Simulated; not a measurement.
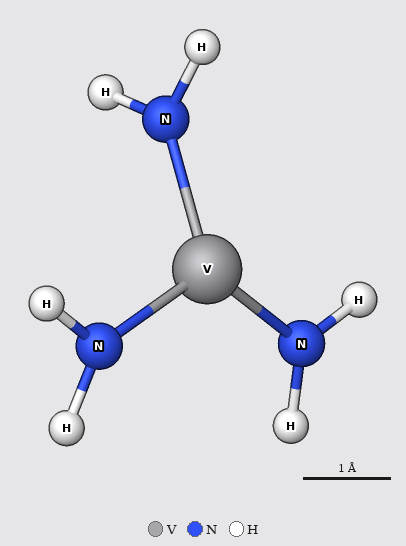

Fig. 1: The structure (ball-and-stick view, seen at a tilt). Sticks mark near contacts. Bond lengths as drawn: H–N 1.03 Å and N–V 1.85 to 1.86 Å.

VN3H6: single-point calculation

- system: VN3H6 (V(NH2)3), multiplicity 9
- method: UKS PBE0/aug-cc-pVDZ

Some settings of this run were made unusual or wrong on purpose. The geometry comes from this level: PBE-D4/def2-SVP.

### Input file
```yaml
crystal:
  periodic: [false, false, false]
  atoms:
    - {symbol: V, position_ang: [-0.115841, 0.000884, 0.352881]}
    - {symbol: N, position_ang: [1.725875, -0.008711, 0.160514]}
    - {symbol: H, position_ang: [2.278112, -0.009378, -0.706288]}
    - {symbol: H, position_ang: [2.368409, -0.006058, 0.965066]}
    - {symbol: N, position_ang: [-0.920652, 1.642172, 0.009987]}
    - {symbol: H, position_ang: [-0.449759, 2.538360, 0.187011]}
    - {symbol: H, position_ang: [-1.735000, 1.817990, -0.589813]}
    - {symbol: N, position_ang: [-0.931664, -1.635331, 0.012667]}
    - {symbol: H, position_ang: [-0.465567, -2.534706, 0.185967]}
    - {symbol: H, position_ang: [-1.753913, -1.805222, -0.577993]}
basis:
  gaussian: {orbitals: aug-cc-pVDZ}
magnetization: {spin_polarized: true, initial_magnetization: 8}
hamiltonian: {xc: {name: PBE0}}
scf: {omitted_lower_state_checks: [starts]}
```

Run on 4 threads of Intel Xeon, 108 GiB of memory available, shared host.

Launched with:
```bash
dft run in.yaml --threads 4 --pin off --events-out ev --progress --plain --max-ram 8704MiB
```

### Output
```
Functional definition: PBE0
  name "PBE0"
  cite "Adamo & Barone, J. Chem. Phys. 110, 6158 (1999) doi:10.1063/1.478522"
  cite "Perdew, Burke & Ernzerhof, Phys. Rev. Lett. 77, 3865 (1996) doi:10.1103/PhysRevLett.77.3865"
  parent pbe
  parameter a = 0.25
  parameter kappa = 0.804
  parameter beta = 0.06672455060314922
  exchange = (1 - a)*pbe_x(kappa = kappa, mu = beta*pi^2/3) + a*exact_x
  correlation = pbe_c(beta = beta)
these checks for a lower state are left out or cut short: starts
1771 factors; their error is unknown
mean field evaluation 1: about -30203.8946 eV, gradient 8.7e1 eV
mean field evaluation 2: about -30009.9479 eV, gradient 2.0e2 eV
mean field evaluation 4: about -30177.6703 eV, gradient 8.8e1 eV
mean field evaluation 8: about -30232.0162 eV, gradient 1.4e1 eV
mean field evaluation 16: about -30234.7351 eV, gradient 2.4e-1 eV
mean field -30234.76468430 eV, -1111.1071082886 hartree, gradient 7.3e-6 eV, S^2 20.008798; 0 other end points of the search recorded, 0 dependent functions left out
reference -30234.76473350 eV, -1111.1071100965 hartree; 29, 21 occupied and 153, 161 virtual orbitals, 1771 factors
Total energy: -30234.76473350 eV, -1111.1071100965 hartree
Checks for a lower state left out: starts
```

### Outcome

| quantity | value |
| --- | --- |
| outcome | converged |
| total energy | −30234.7647 eV |
| ⟨S²⟩ | 20.009 |
| SCF solution under orbital rotations | stable |
| wall time | 9.5 s (CPU time 36 s) |
| peak memory | 0.97 GiB |

### Diagnosis

The input was spoiled on purpose: spin. The run converged all the same; its numbers are those of the faulty input and shouldn't be used.
